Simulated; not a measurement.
# AlAs (F-43m) under biaxial strain in the (001) plane

Aim: how do the optical modes of AlAs (F-43m) shift and split under this strain?

Method: DFT LDA, scalar-relativistic, plane waves, PAW; PAW set soft_1.

## 1. The starting structure

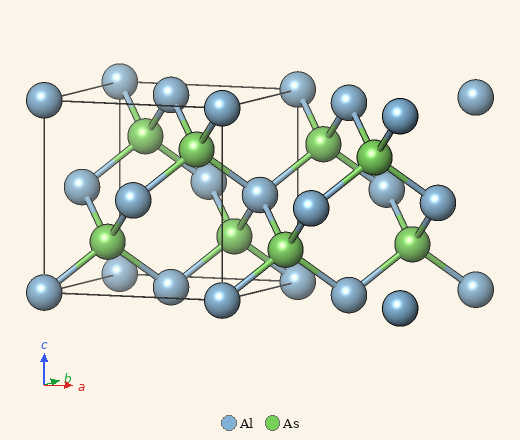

The cell as given, slightly off an axis (aluminium light blue, arsenic green). 2×1×1 cells are drawn. This picture shows the conventional cell, with its axes. Bonds to atoms that aren't drawn are left out. Some periodic images of atoms are drawn too.

## 2. Relaxation

The cell and atoms are relaxed, since residual forces and stress would shift the frequencies.

Input file input.yaml:

```yaml
crystal:
  lattice:
    - [0.0, 2.8304, 2.8304]
    - [2.8304, 0.0, 2.8304]
    - [2.8304, 2.8304, 0.0]
  atoms:
    - { symbol: Al, position: [0.0, 0.0, 0.0] }
    - { symbol: As, position: [0.75, 0.75, 0.75] }
kpoints:
  mp_grid: { grid: [8, 8, 8] }
hamiltonian:
  xc: lda
  pseudopotentials: { kind: paw, paw: { folder: soft_1 }, xc_functional: pbe }
scf:
  occupations: { method: gaussian, width: 0.02 }
output:
  forces: true
  stress: true
  eigenvalues: true
relax:
  adjacent_minimum: "off"
  f_tol: 0.005
  max_steps: 80
  cell: { stress_tol: 0.05 }
```

Command:

```bash
$ dft run input.yaml --threads 4 --pin off --max-ram 10240MiB --backend cpu --events-out ev --progress --plain --runs-dir out
```

Numbers of over 12 decimals in the logs are rounded to 6 here.

The log of the run:

```text
Engine: dft, x86_64-unknown-linux-gnu
Pseudopotentials: kind: paw
Pseudopotential: Al, paw, valence charge 3, recommended cutoff 420 eV (normal), soft_1/Al.paw
Pseudopotential: As, paw, valence charge 15, recommended cutoff 420 eV (normal), soft_1/As.paw
Functional definition: SPW92
  exchange = slater_x
  correlation = pw_c
Crystal: 2 atoms, lattice volume = 45.350 Å³
Basis set: ecut = 420 eV, 893 PW (Γ)
Bands: 13, of which v1, the nominal top of the filled ones, is band 9 counted from 1 (8 counted from 0)
Symmetry: 24 space group operations
Space group: F-43m (ITA 216), of the structure as read, at distance tolerance 3.6e-5 Å
k-points: 29 of 512 (time reversal used)
Non-local potential: Al, projectors of the file, l = 0: 2, l = 1: 2, l = 2: 1
Non-local potential: As, projectors of the file, l = 0: 2, l = 1: 2, l = 2: 3, l = 3: 1
PAW form: soft (Blöchl's): semilocal exchange-correlation on the pseudo side does not see the compensation charge
PAW frozen core: Al, regenerated for the run's functional, and the local potential with it (the file was generated under x = pbe(κ = 0.804, μ = 0.219515), c = pbe(β = 0.066725))
PAW frozen core: As, regenerated for the run's functional, and the local potential with it (the file was generated under x = pbe(κ = 0.804, μ = 0.219515), c = pbe(β = 0.066725))
PAW one-centre angular grid: Al, 110 points (default); XC on 64 Gauss nodes
PAW one-centre angular grid: As, 590 points (default); XC on 64 Gauss nodes
Initial density: superposition of atomic densities (chi_scale 0.1, normalization cell, long waves kept (reshape's long-wave potential 0.00 eV rms))
Initial wavefunctions: pseudopotential atomic-orbital guess
Functional: x = slater, c = lda
SCF iter   1: F=—  HF=-5287.747978 eV  |F-HF|=—  |Δ(HF+E_count)|=         —  Δρ=3.72e-2  dr2=7.57e-1  ethr=3.10e-3  ⟨swp⟩=5.8  Hψ=2323  notcnv=0
preconditioner: auto → none  [insulator: Δε(μ)=1.907 eV  Ē_g=10.126 eV  σ=0.020 eV  W_gap=1.00  n_scr=14 (ndim 8)  ℏωp=15.6 eV  f_vac=0.000  D(μ)=0.00/eV (n_scr^D=0)  ε∞_Penn≈3.4]
SCF iter   2: F=—  HF=-5287.519507 eV  |F-HF|=—  |Δ(HF+E_count)|=   2.28e-1  Δρ=1.57e-2  dr2=8.33e-2  ethr=3.10e-3  ⟨swp⟩=2.1  Hψ=759  notcnv=0
SCF iter   3: F=—  HF=-5287.494717 eV  |F-HF|=—  |Δ(HF+E_count)|=   2.48e-2  Δρ=4.28e-3  dr2=8.68e-3  ethr=4.63e-4  ⟨swp⟩=2.7  Hψ=737  notcnv=0
SCF iter   4: F=—  HF=-5287.491157 eV  |F-HF|=—  |Δ(HF+E_count)|=   3.56e-3  Δρ=8.94e-4  dr2=2.05e-4  ethr=4.82e-5  ⟨swp⟩=2.1  Hψ=751  notcnv=0
SCF iter   5: F=—  HF=-5287.491113 eV  |F-HF|=—  |Δ(HF+E_count)|=   4.33e-5  Δρ=1.74e-4  dr2=5.22e-6  ethr=1.14e-6  ⟨swp⟩=2.5  Hψ=525  notcnv=0
SCF iter   6: F=—  HF=-5287.491113 eV  |F-HF|=—  |Δ(HF+E_count)|=   1.86e-7  Δρ=2.08e-5  dr2=7.00e-8  ethr=5.56e-10  ⟨swp⟩=3.4  Hψ=1506  notcnv=0
SCF iter   7: F=-5287.491113 eV  HF=-5287.491113 eV  |F-HF|=5.02e-10  |Δ(HF+E_count)|=   2.14e-8  Δρ=9.30e-7  dr2=2.89e-10  ethr=3.89e-10  ⟨swp⟩=5.0  Hψ=1736  notcnv=0
SCF 1 converged in 7 iterations: F = -5287.491113 eV  dr2 = 2.89e-10
  greatest PAW one-centre occupation: 0.999 electrons in one spin orbital (limit 2), on the As atom at site 1 (counted from 0), in its partial waves of l = 2
relax step   1: F+E_penalty+E_count = -5287.49111308 eV  Δ(F+E_penalty+E_count) = +0.000e0 eV  max|allowed force component| = 8.558e-17 eV/Å  Δτ_max = 0.0000 Å  P = -1.235 GPa  Ω = 45.350 Å³  (7 SCF iters, dr2 threshold 1.00e-7 eV, accepted)
Crystal: 2 atoms, lattice volume = 44.688 Å³
Initial density: handed on by an earlier stage of this run
Initial wavefunctions: those handed on with the density
iter 1 solved again at ethr=2.16e-6 eV; its pass at ethr=3.10e-3 eV (dr2=3.89e-4 eV) is discarded
SCF iter   1: F=—  HF=-5287.494263 eV  |F-HF|=—  |Δ(HF+E_count)|=         —  Δρ=7.22e-4  dr2=3.60e-4  ethr=2.16e-6  ⟨swp⟩=2.0  Hψ=2613  notcnv=0
preconditioner: auto → none  [insulator: Δε(μ)=1.339 eV  Ē_g=9.945 eV  σ=0.020 eV  W_gap=1.00  n_scr=14 (ndim 8)  ℏωp=15.7 eV  f_vac=0.001  D(μ)=0.00/eV (n_scr^D=0)  ε∞_Penn≈3.5]
SCF iter   2: F=—  HF=-5287.494135 eV  |F-HF|=—  |Δ(HF+E_count)|=   1.28e-4  Δρ=2.80e-4  dr2=3.77e-5  ethr=2.00e-6  ⟨swp⟩=2.2  Hψ=466  notcnv=0
SCF iter   3: F=—  HF=-5287.494120 eV  |F-HF|=—  |Δ(HF+E_count)|=   1.49e-5  Δρ=6.77e-5  dr2=3.29e-6  ethr=2.10e-7  ⟨swp⟩=2.4  Hψ=633  notcnv=0
SCF iter   4: F=-5287.494118 eV  HF=-5287.494118 eV  |F-HF|=3.56e-8  |Δ(HF+E_count)|=   1.78e-6  Δρ=2.07e-5  dr2=1.17e-7  ethr=1.11e-9  ⟨swp⟩=3.3  Hψ=1631  notcnv=0
SCF 2 converged in 4 iterations: F = -5287.494118 eV  dr2 = 1.17e-7
relax step   2: F+E_penalty+E_count = -5287.49411789 eV  Δ(F+E_penalty+E_count) = -3.005e-3 eV  max|allowed force component| = 6.115e-17 eV/Å  Δτ_max = 0.0000 Å  P = -0.166 GPa  Ω = 44.688 Å³  energy of the carried Pulay correction = +8.259e-5 eV  (4 SCF iters, dr2 threshold 2.00e-7 eV, accepted)
Crystal: 2 atoms, lattice volume = 44.587 Å³
iter 1 solved again at ethr=5.23e-8 eV; its pass at ethr=3.10e-3 eV (dr2=9.42e-6 eV) is discarded
SCF iter   1: F=—  HF=-5287.494185 eV  |F-HF|=—  |Δ(HF+E_count)|=         —  Δρ=1.16e-4  dr2=8.81e-6  ethr=5.23e-8  ⟨swp⟩=2.1  Hψ=2532  notcnv=0
preconditioner: auto → none  [insulator: Δε(μ)=1.325 eV  Ē_g=9.953 eV  σ=0.020 eV  W_gap=1.00  n_scr=14 (ndim 8)  ℏωp=15.7 eV  f_vac=0.001  D(μ)=0.00/eV (n_scr^D=0)  ε∞_Penn≈3.5]
SCF iter   2: F=—  HF=-5287.494182 eV  |F-HF|=—  |Δ(HF+E_count)|=   3.00e-6  Δρ=4.91e-5  dr2=1.06e-6  ethr=4.90e-8  ⟨swp⟩=2.5  Hψ=478  notcnv=0
SCF iter   3: F=—  HF=-5287.494182 eV  |F-HF|=—  |Δ(HF+E_count)|=   3.78e-7  Δρ=1.20e-5  dr2=1.03e-7  ethr=5.90e-9  ⟨swp⟩=2.3  Hψ=625  notcnv=0
SCF iter   4: F=-5287.494182 eV  HF=-5287.494182 eV  |F-HF|=5.57e-10  |Δ(HF+E_count)|=   5.57e-8  Δρ=3.53e-6  dr2=3.12e-9  ethr=3.82e-10  ⟨swp⟩=4.0  Hψ=1197  notcnv=0
SCF 3 converged in 4 iterations: F = -5287.494182 eV  dr2 = 3.12e-9
relax step   3: F+E_penalty+E_count = -5287.49418157 eV  Δ(F+E_penalty+E_count) = -6.368e-5 eV  max|allowed force component| = 5.161e-17 eV/Å  Δτ_max = 0.0000 Å  P = +0.005 GPa  Ω = 44.587 Å³  energy of the carried Pulay correction = +9.530e-5 eV  (4 SCF iters, dr2 threshold 6.88e-8 eV, accepted)
Initial wavefunctions: pseudopotential atomic-orbital guess (no wavefunctions were taken with the density)
iter 1 solved again at ethr=1.41e-7 eV; its pass at ethr=3.10e-3 eV (dr2=2.54e-5 eV) is discarded
SCF iter   1: F=—  HF=-5287.494093 eV  |F-HF|=—  |Δ(HF+E_count)|=         —  Δρ=1.09e-5  dr2=1.50e-8  ethr=1.41e-7  ⟨swp⟩=2.9  Hψ=3340  notcnv=0
preconditioner: auto → none  [insulator: Δε(μ)=1.324 eV  Ē_g=9.952 eV  σ=0.020 eV  W_gap=1.00  n_scr=14 (ndim 8)  ℏωp=15.7 eV  f_vac=0.001  D(μ)=0.00/eV (n_scr^D=0)  ε∞_Penn≈3.5]
SCF iter   2: F=—  HF=-5287.494093 eV  |F-HF|=—  |Δ(HF+E_count)|=   2.81e-7  Δρ=5.80e-6  dr2=5.09e-9  ethr=8.31e-11  ⟨swp⟩=2.2  Hψ=633  notcnv=0
SCF iter   3: F=—  HF=-5287.494093 eV  |F-HF|=—  |Δ(HF+E_count)|=   1.42e-9  Δρ=1.49e-6  dr2=5.74e-10  ethr=2.83e-11  ⟨swp⟩=2.0  Hψ=492  notcnv=0
SCF iter   4: F=-5287.494093 eV  HF=-5287.494093 eV  |F-HF|=1.64e-11  |Δ(HF+E_count)|=  1.02e-10  Δρ=3.94e-7  dr2=1.43e-11  ethr=1.00e-12  ⟨swp⟩=4.2  Hψ=1775  notcnv=0
SCF 4 converged in 4 iterations: F = -5287.494093 eV  dr2 = 1.43e-11
relax step   4: F+E_penalty+E_count = -5287.49409272 eV  Δ(F+E_penalty+E_count) = +8.886e-5 eV  max|allowed force component| = 4.265e-17 eV/Å  Δτ_max = 0.0000 Å  P = +0.002 GPa  Ω = 44.587 Å³  stress off target by 1.91e-3 GPa  SCF on the basis re-selected at this cell (its energy is not comparable with the rows above)  (4 SCF iters)
basis re-selected at this cell: Δ(F+E_penalty+E_count) = +8.886e-5 eV, ΔP = -0.003 GPa vs the last step (what re-selecting the basis moved, of the pressure what is left beyond the Pulay correction that the steps carried, after the strain that the cell walked since its last selection, with what the two solves' SCF thresholds leave and, on support functions, any second-order correction that the steps lacked; it is no m [...]
SCF converged after 4 iterations
Free energy (F): -5287.494093 eV
Harris-Foulkes:  -5287.494093 eV  (|F-HF|=1.64e-11)
Internal energy: -5287.494093 eV  (E = F + TS)
E sigma→0 (E₀):  -5287.494093 eV
Fermi energy:    6.707099 eV
--- Per-component energies (eV) ---
  E_band       = -274.265823
  E_kinetic    = 121.813556
  E_local      = -2373.729183  (includes V_loc(G=0)·N_el)
  E_nonlocal   = -378.880893
  E_hartree    = 1291.380282
  E_xc         = -107.992280
  E_vxc        = -103.983246  (∫ρ·V_xc dr)
  E_paw        = -2377.620210  (= ΣΔE_a)
  E_vpaw       = -122.246685  (= ΣTr[D̂ρ^β])
  E_aug_tail   = -0.000017  (compensation charges beyond the density's cutoff)
  E_ewald      = -1464.596294
  E_core_change = 2.130946  (= ΣΔE_core)
  E_smearing   = -0.000000  (= −TS)
  E_closure    = 0.000000  (closes the sum)
  Σ components = -5287.494093   (vs F -5287.494093, Δ=0.00e0)
--- Forces (eV/Å), atoms counted from 1 ---
  atom   1  Al    -0.00000000     0.00000000     0.00000000
  atom   2  As     0.00000000    -0.00000000     0.00000000
  max |Σ_I F_I| component: 8.12e-17 eV/Å
--- Stress (GPa, compression-positive) ---
        0.001912      -0.000000      -0.000000
       -0.000000       0.001912      -0.000000
        0.000000      -0.000000       0.001912
  P = ⅓ Tr σ = 0.0019 GPa (0.019 kbar)
--- Band table (eV; the first three rows and the last of 29) ---
  k-point 0: bands = [... 5 lower, -5.9580, 6.0452, 6.0452, 6.0452, 8.0291, 10.3419, 10.3419, 10.3419]
  k-point 1: bands = [... 5 lower, -5.8029, 4.5865, 5.8826, 5.8826, 8.7979, 10.6260, 10.6260, 10.7304]
  k-point 2: bands = [... 5 lower, -5.3724, 2.6026, 5.5623, 5.5623, 8.6131, 10.9623, 10.9623, 12.4703]
  k-point 28: bands = [... 5 lower, -3.9273, 0.9120, 2.7924, 3.1611, 10.3065, 11.7059, 11.7313, 12.0531]
--- Relaxed structure (3 steps of the walk, 3 accepted, 1 SCFs on fresh bases) ---
  F+E_penalty+E_count = -5287.49409272 eV   max|allowed force component| = 4.265e-17 eV/Å   (the final SCF, on the basis selected at the relaxed cell)
  cell:  # Å, volume = 44.5866 Å³
    - [0, 2.814437, 2.814437]
    - [2.814437, 0, 2.814437]
    - [2.814437, 2.814437, 0]
  atoms:
    - { symbol: Al, position: [0, 0, 0] }
    - { symbol: As, position: [0.750000, 0.750000, 0.750000] }
```

Run time: 5.7 s. Hardware: 4 threads of Intel Xeon at 2.50GHz (Skylake/Cascade Lake), shared host; peak memory 0.36 GiB.

Relaxation path:

| step | energy less that of the first step (eV) | largest force component (eV/Å) | pressure (GPa) | volume (Å³) |
| --- | --- | --- | --- | --- |
| 1 | 0.0000 | 0.0000 | -1.23 | 45.35 |
| 2 | -0.0030 | 0.0000 | -0.17 | 44.69 |
| 3 | -0.0031 | 0.0000 | 0.00 | 44.59 |
| 4* | -0.0030 | 0.0000 | 0.00 | 44.59 |

Relaxation steps marked * repeat the geometry before them on a plane-wave basis chosen anew for their cell, so energy and pressure can jump there.

The run keeps the 24 symmetry operations that it works with, so distortions that break them were not tested.

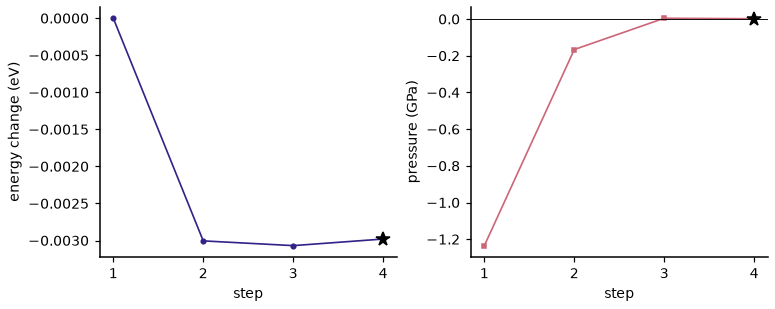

Energy and pressure along the relaxation. Stars mark steps on a basis chosen anew.

| conventional cell, symmetrised | before | after | change |
| --- | --- | --- | --- |
| a (Å) | 5.661 | 5.629 | -0.6 % |
| b (Å) | 5.661 | 5.629 | -0.6 % |
| c (Å) | 5.661 | 5.629 | -0.6 % |
| volume (Å³/atom) | 22.67 | 22.29 | -1.7 % |

Final coordinates:

```cif
data_structure
_symmetry_space_group_name_H-M 'P 1'
_symmetry_Int_Tables_number 1
_cell_length_a 3.9802
_cell_length_b 3.9802
_cell_length_c 3.9802
_cell_angle_alpha 60.000
_cell_angle_beta 60.000
_cell_angle_gamma 60.000
_cell_volume 44.59
loop_
_atom_site_label
_atom_site_type_symbol
_atom_site_fract_x
_atom_site_fract_y
_atom_site_fract_z
_atom_site_occupancy
Al1 Al 0.00000 0.00000 0.00000 1
As2 As 0.75000 0.75000 0.75000 1
```

This step gave:

```yaml
pressure: 0.001912 GPa
gap_on_the_k_mesh: 1.324 eV
volume_per_atom: 22.29 Å³
```

In this step the volume went from 22.67 to 22.29 Å³/atom.

## 3. Tight relaxation

A first tight relaxation and response on 8×8×8 k points, not shown, drew a warning on the mesh, so the tight relaxation is repeated on 12×12×12 points.

input.yaml, the sections that differ from step 2:

```yaml
crystal:
  lattice:
    - [0.0, 2.8144367136, 2.8144367136]
    - [2.8144367136, 0.0, 2.8144367136]
    - [2.8144367136, 2.8144367136, 0.0]
  atoms:
    - { symbol: Al, position: [0.0, 0.0, 0.0] }
    - { symbol: As, position: [0.75, 0.75, 0.75] }
kpoints:
  mp_grid: { grid: [12, 12, 12] }
scf:
  occupations: { method: fixed }
relax:
  adjacent_minimum: "off"
  f_tol: 0.001
  max_steps: 60
  cell: { stress_tol: 0.01 }
# hamiltonian, output: as in step 2
```

The log of the run:

```text
[...]
Crystal: 2 atoms, lattice volume = 44.587 Å³
Basis set: ecut = 420 eV, 893 PW (Γ)
Bands: 13, of which v1, the nominal top of the filled ones, is band 9 counted from 1 (8 counted from 0)
Symmetry: 24 space group operations
[...]
k-points: 72 of 1728 (time reversal used)
[...]
k-point 71: bands = [... 5 lower, -3.9289, 0.9115, 2.7916, 3.1605, 10.3060, 11.7052, 11.7311, 12.0528]
--- Relaxed structure (1 steps of the walk, 1 accepted, 1 SCFs on fresh bases) ---
[...]
cell:  # Å, volume = 44.5866 Å³
    - [0.0, 2.8144367136, 2.8144367136]
    - [2.8144367136, 0.0, 2.8144367136]
    - [2.8144367136, 2.8144367136, 0.0]
  atoms:
    - { symbol: Al, position: [0.0, 0.0, 0.0] }
    - { symbol: As, position: [0.750000, 0.750000, 0.750000] }
[key lines of the parts left out:]
SCF converged after 5 iterations
Free energy (F): -5287.495888 eV
Fermi energy:    6.043989 eV
P = ⅓ Tr σ = 0.0041 GPa (0.041 kbar)
```

Run time: 6.4 s. Hardware: 4 threads; peak memory 0.39 GiB; 21 s of CPU time.

Little changed from the start: no atom moved by 0.005 Å and no cell edge by 0.1 %.

This step gave:

```yaml
pressure: 0.004054 GPa
gap_on_the_k_mesh: 1.325 eV
```

The forces vanish by symmetry and the pressure is 0.004 GPa, within the tolerances set. The cell now holds 22.29 Å³/atom.

(Part 1 of 3 ends here.)

[Logs are printed without paths, hosts, clocks, repeated set-up lines and the standing remarks that a program may print on its own settings, such as how far it seeks lower states.]

[Hosts, paths, dates, database ids (printed as entryN), source tags and the programs' standing remarks are cut or masked in the printed files.]
